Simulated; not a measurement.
**Run report: C$_{2}$Ti$_{2}$, single-point calculation**

The run: single-point calculation of C$_{2}$Ti$_{2}$. Method and program: RHF-CCSD(T), frozen core/def2-TZVPP.

The geometry comes from this level: PBE0-D4/def2-SVP.

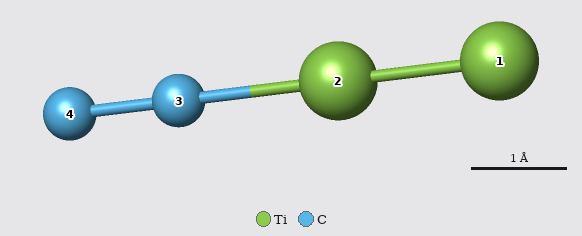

**Figure 1.** The structure as given in the input (ball-and-stick view, seen at a tilt; atoms are numbered from 1 in the order of the input). Sticks mark near contacts. Bond lengths as drawn: C–C 1.28 Å, C–Ti 1.87 Å and Ti–Ti 1.89 Å.

## Input file
```yaml
crystal:
  periodic: [false, false, false]
  atoms:
    - {symbol: Ti, position_ang: [-1.023899, 0.161816, 2.464331]}
    - {symbol: Ti, position_ang: [-0.299351, 0.047461, 0.721587]}
    - {symbol: C, position_ang: [0.417610, -0.065858, -1.004628]}
    - {symbol: C, position_ang: [0.905640, -0.143429, -2.181300]}
basis:
  gaussian: {orbitals: def2-TZVPP, initial_orbitals: start.molden}
correlation: {method: ccsd_t}
scf: {omitted_lower_state_checks: [starts]}
output: {orbitals: {seedname: orbitals}}
```

Machine: 4 threads of Intel Xeon, 15 GiB of memory available, shared host.

Command:
```bash
dft run in.yaml --threads 4 --pin off --events-out ev --progress --plain --max-ram 3916MiB
```

## What the program printed
```
Functional definition: HF
  name "HF"
  cite "Fock, Z. Phys. 61, 126 (1930) doi:10.1007/BF01340294"
  parent pbe
  exchange = exact_x
  correlation = 0
these checks for a lower state are left out or cut short: starts
1282 factors; integrals over basis functions are off by at most 8.5e-4 eV
mean field evaluation 1: about -48221.9677 eV, gradient 3.0e1 eV
mean field evaluation 2: about -48223.6396 eV, gradient 2.4e0 eV
mean field evaluation 4: about -48224.0144 eV, gradient 1.5e0 eV
mean field evaluation 8: about -48224.0241 eV, gradient 4.2e-4 eV
mean field evaluation 16: about -48203.4845 eV, gradient 4.5e1 eV
mean field evaluation 32: about -48212.9543 eV, gradient 1.3e1 eV
mean field evaluation 64: about -48215.2018 eV, gradient 4.6e-1 eV
mean field evaluation 96: about -48213.8282 eV, gradient 2.7e1 eV
mean field -48224.02412048 eV, -1772.2001990100 hartree, gradient 6.9e-6 eV, S^2 0.000000; 0 other end points of the search recorded, 0 dependent functions left out; unrestricted orbitals would lower it
mean field evaluation 128: about -48224.0103 eV, gradient 5.9e-1 eV
mean field evaluation 160: about -48224.5011 eV, gradient 1.7e-1 eV
unrestricted determinant -48225.22000957 eV, -1772.2441471234 hartree, S^2 1.6811
12 core orbitals not correlated: weight in the atoms' cores, before any rotation towards them, 1.000 or more for the frozen orbitals, at most 0.000 for the correlated occupied ones
reference -48224.02412048 eV, -1772.2001990100 hartree; 16, 16 occupied and 162, 162 virtual orbitals, 1282 factors
second order -32.58885553 eV of doubles, -0.00000000 eV of singles
cycle   1  -27.84115821 eV  change     4.7e0 eV  update   4.0e-1
cycle   2  -30.45896144 eV  change    -2.6e0 eV  update   3.0e-1
cycle   3  -30.85278175 eV  change   -3.9e-1 eV  update   9.0e-2
cycle   4  -30.94454706 eV  change   -9.2e-2 eV  update   5.7e-2
cycle   5  -30.93367286 eV  change    1.1e-2 eV  update   3.2e-2
cycle   6  -30.94625339 eV  change   -1.3e-2 eV  update   2.4e-2
cycle   7  -30.96340533 eV  change   -1.7e-2 eV  update   1.5e-2
cycle   8  -30.95204647 eV  change    1.1e-2 eV  update   6.7e-3
cycle   9  -30.95909439 eV  change   -7.0e-3 eV  update   4.3e-3
cycle  10  -30.96506122 eV  change   -6.0e-3 eV  update   2.3e-3
cycle  11  -30.96360445 eV  change    1.5e-3 eV  update   1.2e-3
cycle  12  -30.96231948 eV  change    1.3e-3 eV  update   7.7e-4
cycle  13  -30.96331036 eV  change   -9.9e-4 eV  update   4.0e-4
cycle  14  -30.96261708 eV  change    6.9e-4 eV  update   2.4e-4
cycle  15  -30.96241590 eV  change    2.0e-4 eV  update   1.1e-4
cycle  16  -30.96264252 eV  change   -2.3e-4 eV  update   7.7e-5
cycle  17  -30.96264457 eV  change   -2.1e-6 eV  update   5.6e-5
cycle  18  -30.96259981 eV  change    4.5e-5 eV  update   3.2e-5
cycle  19  -30.96264573 eV  change   -4.6e-5 eV  update   2.2e-5
cycle  20  -30.96263560 eV  change    1.0e-5 eV  update   1.5e-5
```

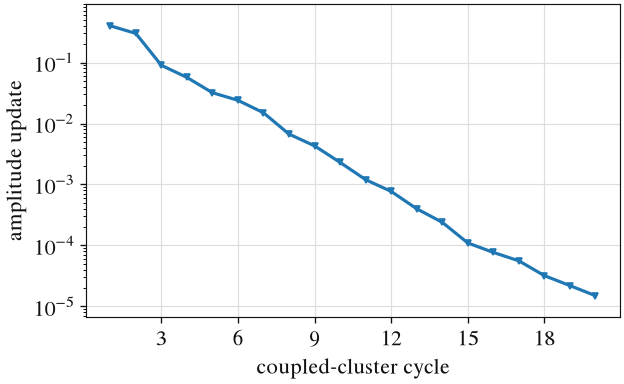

**Figure 2.** Convergence of the coupled-cluster equations: amplitude update against the coupled-cluster cycle. The residual falls at every step.

```
perturbative correction -2.49725392 eV, -0.0917723887 hartree
Total energy: -48257.48400999 eV, -1773.4298272696 hartree
Checks for a lower state left out: starts
```

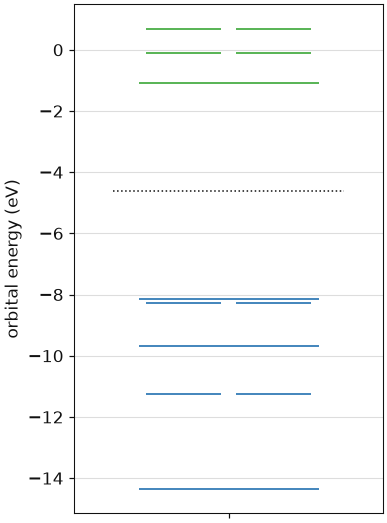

**Figure 3.** Orbital energies near the frontier; the dotted line parts filled from empty levels, and levels within 0.02 eV of each other stand side by side. Highest filled −8.16 eV, lowest empty −1.09 eV, 7.07 eV apart.

## Results in brief

| quantity | value |
| --- | --- |
| outcome | converged |
| total energy | −48257.4840 eV |
| mean-field energy | −48224.0241 eV |
| CCSD correlation | −30.9626 eV |
| (T) correction | −2.4973 eV |
| T1 diagnostic | 0.057 |
| SCF solution under orbital rotations | stable within restricted orbitals |
| HOMO | −8.16 eV |
| LUMO | −1.09 eV |
| wall time | 61 s (CPU time 3.9 min) |
| peak memory | 2.2 GiB |
